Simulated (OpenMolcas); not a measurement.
# Run report: Ta²⁺, multiconfigurational calculation

System: Ta²⁺.
Method: state-averaged CASSCF, active space 3 electrons in the shell 5d, basis ANO-R0, X2C scalar Hamiltonian, spin-orbit coupling by RASSI with atomic mean-field integrals (OpenMolcas).

### The input
```
&GATEWAY
Coord
1

Ta 0.0 0.0 0.0
Basis=ANO-R0
Group=XYZ
NoMove
AngMom=0.0 0.0 0.0
AMFI
&SEWARD
&RASSCF
FileOrb=start.orb
Symmetry=1
Spin=4
nActEl=3 0 0
Inactive=15 19
Ras2=5 0
CIRoot=10 10 1
SDav=10
CIMx=300
Iter=120 100
PrWF=0.3
OrbListing=Nothing
MaxOrb=0
Atom
>>> COPY $Project.JobIph JOB001
&RASSCF
FileOrb=start.orb
Symmetry=1
Spin=2
nActEl=3 0 0
Inactive=15 19
Ras2=5 0
CIRoot=40 40 1
SDav=40
CIMx=300
Iter=120 100
PrWF=0.3
OrbListing=Nothing
MaxOrb=0
Atom
>>> COPY $Project.JobIph JOB002
&RASSI
NrOfJobIphs=2 10 35
1 2 3 4 5 6 7 8 9 10
1 2 3 4 5 6 7 8 9 10 11 12 13 14 15 16 17 18 19 20 21 22 23 24 25 26 27
28 29 30 31 32 33 34 35
IphNames
JOB001
JOB002
EJob
SpinOrbit
DIPRint=1.0
SOCoupling=1000.0
Subsets=2
MEES
Property=10
'ANGMOM' 1 'ANGMOM' 2 'ANGMOM' 3 'MLTPL  1' 1 'MLTPL  1' 2 'MLTPL  1' 3
'AMFI' 1 'AMFI' 2 'AMFI' 3 'MLTPL  2' 6
SOProperty=3
'ANGMOM' 1 'ANGMOM' 2 'ANGMOM' 3
```

The file start.orb holds starting orbitals from an earlier step. A driver script formed the levels outside the program, from RASSI's spin-orbit matrix and the active-space energies, averaged over the components of each term or state.

Command:
```bash
OMP_NUM_THREADS=1 MOLCAS_MEM=2252 MOLCAS_PROJECT=a pymolcas a.inp > a.log  # once for each step of the input, in one work folder
```

### Log (extracts)
```
--- SEWARD ---
Basis set label: TA.ANO-R...6S4P3D1F.

      Electronic valence basis set:
      ------------------
      Associated Effective Charge  73.000000 au
      Associated Actual Charge     73.000000 au
      Nuclear Model: Finite nucleus - Gaussian distribution
        Gaussian exponent, Xi/bohr**(-2):  1.49593E+08

      Shell  nPrim  nBasis  Cartesian Spherical Contaminant
         s      25       6        X
         p      20       4        X
         d      15       3                 X
         f      10       1                 X
                  Relativistic X2C integrals
                  Atomic mean-field integrals
--- RASSCF ---
Wave function specifications:
      -----------------------------

      Number of closed shell electrons          68
      Number of electrons in active shells       3
      Max number of holes in RAS1 space          0
      Max nr of electrons in RAS3 space          0
      Number of inactive orbitals               34
      Number of active orbitals                  5
      Number of secondary orbitals               1
      Spin quantum number                      1.5
      State symmetry                             1
Orbital specifications:
      -----------------------

      Symmetry species                           1   2
                                                ag  au
      Frozen orbitals                            0   0
      Inactive orbitals                         15  19
      Active orbitals                            5   0
      RAS1 orbitals                              0   0
      RAS2 orbitals                              5   0
      RAS3 orbitals                              0   0
      Secondary orbitals                         1   0
      Deleted orbitals                           0   0
      Number of basis functions                 21  19
      Number of CSFs                            10
      Number of root(s) required                10
      Iter CI   SX   CI       RASSCF       Energy    max ROT     max BLB   max BLB  Level Ln srch  Step   QN
          iter iter root      energy       change     param      element    value   shift minimum  type update
 Nr of preliminary CI iterations:   1
      Total energies have been shifted. Add               -15000.00 au
        1   1    5    0  -599.41295033    0.00E+00   7.78E-04   15  21 1  5.18E-03*  0.00   0.00    SX    NO
        2   1    3    0  -599.41296439   -1.41E-05* -5.92E-05   15  21 1  3.94E-04*  0.00   0.00    SX    NO
        3   1    3    0  -599.41296441   -2.85E-08* -5.18E-06    1  21 1 -5.27E-05   0.00   0.00    SX    NO
        4   1    2    0  -599.41296441   -2.00E-10  -4.64E-07    1  21 1 -1.99E-05   0.00   0.00    SX    NO
      Convergence after  4 iterations
        5   1    2    0  -599.41296441    9.09E-12  -4.64E-07    2  21 1 -7.10E-06   0.00   0.00    SX    NO
      Natural orbitals and occupation numbers for root  1
      sym 1:   0.086586   1.000000   0.913414   0.086586   0.913414
      Natural orbitals and occupation numbers for root  2
      sym 1:   0.194944   0.805056   0.194944   1.000000   0.805056
      Natural orbitals and occupation numbers for root  3
      sym 1:   1.000000   0.952259   0.047741   0.952259   0.047741
::    RASSCF root number  1 Total energy: -15599.42573371
::    RASSCF root number  2 Total energy: -15599.42573371
::    RASSCF root number  3 Total energy: -15599.42573371
::    RASSCF root number  4 Total energy: -15599.42573371
::    RASSCF root number  5 Total energy: -15599.42573371
::    RASSCF root number  6 Total energy: -15599.42573371
::    RASSCF root number  7 Total energy: -15599.42573371
::    RASSCF root number  8 Total energy: -15599.38316939
::    RASSCF root number  9 Total energy: -15599.38316939
::    RASSCF root number 10 Total energy: -15599.38316939
--- RASSCF ---
Wave function specifications:
      -----------------------------

      Number of closed shell electrons          68
      Number of electrons in active shells       3
      Max number of holes in RAS1 space          0
      Max nr of electrons in RAS3 space          0
      Number of inactive orbitals               34
      Number of active orbitals                  5
      Number of secondary orbitals               1
      Spin quantum number                      0.5
      State symmetry                             1
Orbital specifications:
      -----------------------

      Symmetry species                           1   2
                                                ag  au
      Frozen orbitals                            0   0
      Inactive orbitals                         15  19
      Active orbitals                            5   0
      RAS1 orbitals                              0   0
      RAS2 orbitals                              5   0
      RAS3 orbitals                              0   0
      Secondary orbitals                         1   0
      Deleted orbitals                           0   0
      Number of basis functions                 21  19
      Number of CSFs                            40
      Number of root(s) required                40
      Iter CI   SX   CI       RASSCF       Energy    max ROT     max BLB   max BLB  Level Ln srch  Step   QN
          iter iter root      energy       change     param      element    value   shift minimum  type update
 Nr of preliminary CI iterations:   1
      Total energies have been shifted. Add               -15000.00 au
        1   1    2    0  -599.34897150    0.00E+00  -1.68E-04   10  19 1 -2.22E-03*  0.00   0.00    SX    NO
        2   1    2    0  -599.34897350   -2.01E-06* -5.31E-06   10  19 1 -5.78E-05   0.00   0.00    SX    NO
        3   1    2    0  -599.34897350   -1.60E-09  -6.19E-07   15  21 1  4.12E-06   0.00   0.00    SX    NO
        4   1    2    0  -599.34897350   -1.27E-11  -6.05E-08   15  21 1  4.03E-07   0.00   0.00    SX    NO
      Convergence after  4 iterations
        5   1    2    0  -599.34897350   -3.64E-12  -6.05E-08   15  21 1  3.78E-08   0.00   0.00    SX    NO
      Natural orbitals and occupation numbers for root  1
      sym 1:   0.698490   0.683522   0.461702   0.537528   0.618757
      Natural orbitals and occupation numbers for root  2
      sym 1:   0.684424   0.693083   0.612881   0.478476   0.531137
      Natural orbitals and occupation numbers for root  3
      sym 1:   0.430907   0.723085   0.570097   0.653882   0.622029
::    RASSCF root number  1 Total energy: -15599.38081435
::    RASSCF root number  2 Total energy: -15599.38081435
::    RASSCF root number  3 Total energy: -15599.38081435
::    RASSCF root number  4 Total energy: -15599.38081435
::    RASSCF root number  5 Total energy: -15599.38081435
::    RASSCF root number  6 Total energy: -15599.38081435
::    RASSCF root number  7 Total energy: -15599.38081435
::    RASSCF root number  8 Total energy: -15599.38081435
::    RASSCF root number  9 Total energy: -15599.38081435
::    RASSCF root number 10 Total energy: -15599.36662712
::    RASSCF root number 11 Total energy: -15599.36662712
::    RASSCF root number 12 Total energy: -15599.36662712
::    RASSCF root number 13 Total energy: -15599.36662712
::    RASSCF root number 14 Total energy: -15599.36662712
::    RASSCF root number 15 Total energy: -15599.36662712
::    RASSCF root number 16 Total energy: -15599.36662712
::    RASSCF root number 17 Total energy: -15599.36662712
::    RASSCF root number 18 Total energy: -15599.36662712
::    RASSCF root number 19 Total energy: -15599.36662712
::    RASSCF root number 20 Total energy: -15599.36662712
::    RASSCF root number 21 Total energy: -15599.36662712
::    RASSCF root number 22 Total energy: -15599.36662712
::    RASSCF root number 23 Total energy: -15599.36662712
::    RASSCF root number 24 Total energy: -15599.36108540
::    RASSCF root number 25 Total energy: -15599.36108540
::    RASSCF root number 26 Total energy: -15599.36108540
::    RASSCF root number 27 Total energy: -15599.36108540
::    RASSCF root number 28 Total energy: -15599.36108540
::    RASSCF root number 29 Total energy: -15599.32406541
::    RASSCF root number 30 Total energy: -15599.32406541
--- RASSI ---
SPIN-FREE ENERGIES:
  (Shifted by EMIN (a.u.) =     -15599.4257337091)

 SF State       Relative EMIN(au)   Rel lowest level(eV)    D:o, cm**(-1)      L_eff

     1             0.0000000000        0.0000000000              0.0000         3.0
     2             0.0000000000        0.0000000000              0.0000         3.0
     3             0.0000000000        0.0000000000              0.0000         3.0
     4             0.0000000000        0.0000000000              0.0000         3.0
     5             0.0000000000        0.0000000000              0.0000         3.0
     6             0.0000000000        0.0000000000              0.0000         3.0
     7             0.0000000000        0.0000000000              0.0000         3.0
     8             0.0425643181        1.1582340989           9341.7880         1.0
     9             0.0425643181        1.1582340989           9341.7880         1.0
    10             0.0425643181        1.1582340989           9341.7880         1.0
    11             0.0449193543        1.2223178987           9858.6587         4.0
    12             0.0449193543        1.2223178987           9858.6587         4.0
    13             0.0449193543        1.2223178987           9858.6587         4.0
    14             0.0449193543        1.2223178987           9858.6587         4.0
    15             0.0449193543        1.2223178987           9858.6587         4.0
    16             0.0449193543        1.2223178987           9858.6587         4.0
    17             0.0449193543        1.2223178987           9858.6587         4.0
    18             0.0449193543        1.2223178987           9858.6587         4.0
    19             0.0449193543        1.2223178987           9858.6587         4.0
    20             0.0591065915        1.6083722913          12972.3974         4.6
    21             0.0591065915        1.6083722913          12972.3974         4.6
    22             0.0591065915        1.6083722913          12972.3974         4.5
    23             0.0591065915        1.6083722913          12972.3974         4.5
    24             0.0591065915        1.6083722913          12972.3974         4.8
    25             0.0591065915        1.6083722913          12972.3974         4.9
    26             0.0591065915        1.6083722913          12972.3974         4.4
    27             0.0591065915        1.6083722913          12972.3974         2.9
    28             0.0591065915        1.6083722913          12972.3974         4.8
    29             0.0591065915        1.6083722913          12972.3974         3.5
    30             0.0591065915        1.6083722913          12972.3974         4.4
    31             0.0591065915        1.6083722913          12972.3974         4.4
    32             0.0591065915        1.6083722913          12972.3974         4.6
    33             0.0591065915        1.6083722913          12972.3974         4.6
    34             0.0646483044        1.7591699813          14188.6628         2.0
    35             0.0646483044        1.7591699813          14188.6628         2.0
    36             0.0646483044        1.7591699813          14188.6628         2.0
    37             0.0646483044        1.7591699813          14188.6628         2.0
    38             0.0646483044        1.7591699813          14188.6628         2.0
    39             0.1016683033        2.7665354699          22313.6134         3.0
    40             0.1016683033        2.7665354699          22313.6134         3.0
Eigenvalues of complex Hamiltonian:
   -----------------------------------
  (Shifted by EMIN (a.u.) =     -15599.4257337091)

 SO State       Relative EMIN(au)   Rel lowest level(eV)    D:o, cm**(-1)     J-value

     1            -0.0205617044        0.0000000000              0.0000         1.0
     2            -0.0205617044        0.0000000000              0.0000         1.2
     3            -0.0205617044        0.0000000000              0.0000         1.2
     4            -0.0205617044        0.0000000000              0.0000         1.3
     5            -0.0114238012        0.2486550123           2005.5379         1.8
     6            -0.0114238012        0.2486550123           2005.5379         1.5
     7            -0.0114238012        0.2486550123           2005.5379         2.1
     8            -0.0114238012        0.2486550123           2005.5379         2.0
     9            -0.0114238012        0.2486550123           2005.5379         1.9
    10            -0.0114238012        0.2486550123           2005.5379         2.3
    11            -0.0014801010        0.5192368790           4187.9279         2.4
    12            -0.0014801010        0.5192368790           4187.9279         2.3
    13            -0.0014801010        0.5192368790           4187.9279         2.4
    14            -0.0014801010        0.5192368790           4187.9279         3.3
    15            -0.0014801010        0.5192368790           4187.9279         3.3
    16            -0.0014801010        0.5192368790           4187.9279         2.9
    17            -0.0014801010        0.5192368790           4187.9279         2.7
    18            -0.0014801010        0.5192368790           4187.9279         2.8
    19             0.0079111651        0.7747862498           6249.0725         2.3
    20             0.0079111651        0.7747862498           6249.0725         2.7
    21             0.0079111651        0.7747862498           6249.0725         3.7
    22             0.0079111651        0.7747862498           6249.0725         4.0
    23             0.0079111651        0.7747862498           6249.0725         4.1
    24             0.0079111651        0.7747862498           6249.0725         3.3
    25             0.0079111651        0.7747862498           6249.0725         3.6
    26             0.0079111651        0.7747862498           6249.0725         3.8
    27             0.0079111651        0.7747862498           6249.0725         4.1
    28             0.0079111651        0.7747862498           6249.0725         3.9
    29             0.0278421007        1.3171346368          10623.4073         1.1
    30             0.0278421007        1.3171346368          10623.4073         0.9
    31             0.0278421007        1.3171346368          10623.4073         1.3
    32             0.0278421007        1.3171346368          10623.4073         1.3
    33             0.0309348964        1.4012938955          11302.1975         0.4
    34             0.0309348964        1.4012938955          11302.1975         0.4
    35             0.0389572395        1.6195929699          13062.8983         2.7
    36             0.0389572395        1.6195929699          13062.8983         2.8
    37             0.0389572395        1.6195929699          13062.8983         2.7
    38             0.0389572395        1.6195929699          13062.8983         3.0
    39             0.0389572395        1.6195929699          13062.8983         3.1
    40             0.0389572395        1.6195929699          13062.8983         3.2
    41             0.0389572395        1.6195929699          13062.8983         2.3
Weights of the five most important spin-orbit-free states for each spin-orbit state.

 SO State  Total energy (au)           Spin-free states, spin, and weights
 -------------------------------------------------------------------------------------------------------
    1        -0.020562       2 1.5  0.1680    7 1.5  0.1650    4 1.5  0.1583    5 1.5  0.1270    3 1.5  0.1262
    2        -0.020562       1 1.5  0.2098    6 1.5  0.1718    7 1.5  0.1455    5 1.5  0.1441    3 1.5  0.1183
    3        -0.020562       4 1.5  0.2146    3 1.5  0.1547    2 1.5  0.1538    5 1.5  0.1384    6 1.5  0.1340
    4        -0.020562       1 1.5  0.1760    7 1.5  0.1498    2 1.5  0.1468    3 1.5  0.1411    5 1.5  0.1309
    5        -0.011424       7 1.5  0.1940    4 1.5  0.1605    1 1.5  0.1552    5 1.5  0.1510    6 1.5  0.1207
    6        -0.011424       5 1.5  0.1877    7 1.5  0.1755    3 1.5  0.1617    1 1.5  0.1433    4 1.5  0.1177
    7        -0.011424       4 1.5  0.2084    6 1.5  0.1452    5 1.5  0.1444    1 1.5  0.1321    2 1.5  0.1309
    8        -0.011424       7 1.5  0.2029    2 1.5  0.1862    5 1.5  0.1519    1 1.5  0.1354    3 1.5  0.1327
    9        -0.011424       2 1.5  0.1974    6 1.5  0.1599    3 1.5  0.1511    7 1.5  0.1463    4 1.5  0.1142
   10        -0.011424       6 1.5  0.1953    3 1.5  0.1924    4 1.5  0.1718    1 1.5  0.1702    2 1.5  0.1266
   11        -0.001480       7 1.5  0.3974    4 1.5  0.1664    3 1.5  0.1006    5 1.5  0.0902    2 1.5  0.0755
   12        -0.001480       7 1.5  0.3225    6 1.5  0.1424    1 1.5  0.1411    3 1.5  0.1340    2 1.5  0.0869
```

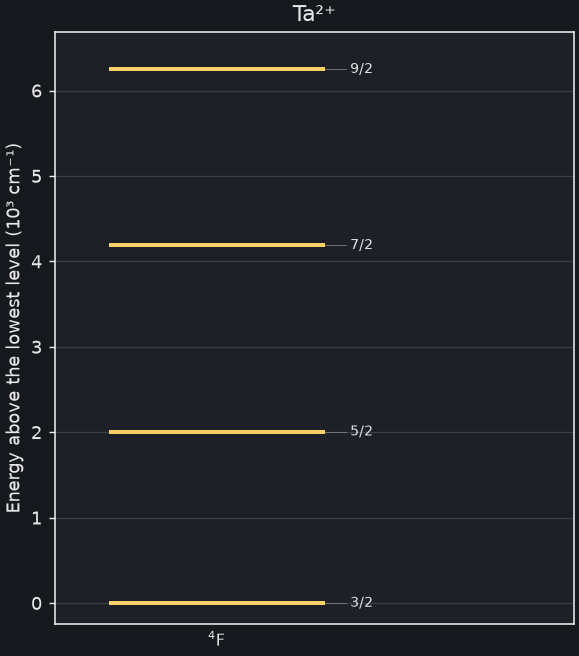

**Figure 1.** Level diagram of Ta III (Ta²⁺). The lowest level is 5d³ ⁴F₃/₂. The first excited level, 5d³ ⁴F₅/₂, lies at 2,010 cm⁻¹. The ground term spreads over 6,250 cm⁻¹ in the order J = 3/2, 5/2, 7/2, 9/2, a normal multiplet. All levels drawn have even parity, so no electric dipole line joins them. The leading LS term holds 94 % of a level on average. The ground level has g = 0.422. Spin-orbit coupling puts the ground level 4,510 cm⁻¹ below the lowest spin-free term.

| Configuration | Level | E (cm⁻¹) | LS purity (%) |
| --- | --- | --- | --- |
| 5d³ | ⁴F₃/₂ | 0 | 95 |
| 5d³ | ⁴F₅/₂ | 2,006 | 98 |
| 5d³ | ⁴F₇/₂ | 4,188 | 97 |
| 5d³ | ⁴F₉/₂ | 6,249 | 89 |

### Key numbers

| quantity | value |
| --- | --- |
| outcome | converged |
| lowest level | 5d³ ⁴F₃/₂ |
| first excited level | 5d³ ⁴F₅/₂, 2,006 cm⁻¹ |
| energy of the lowest spin-free term | −15599.42573 hartree |
| energy of the lowest spin-orbit level | −15599.44630 hartree |
| largest spread among components of a term | 0.0 cm⁻¹ |
| hardware | 1 CPU thread, shared host |
| wall time | 9 s |

### Notes

Without dynamic correlation the splittings between terms come out too large, often by 20 to 50 %. To bear in mind: only configurations of the active space are included; spin-free states above about 35,000 cm⁻¹ are left out of the spin-orbit step.
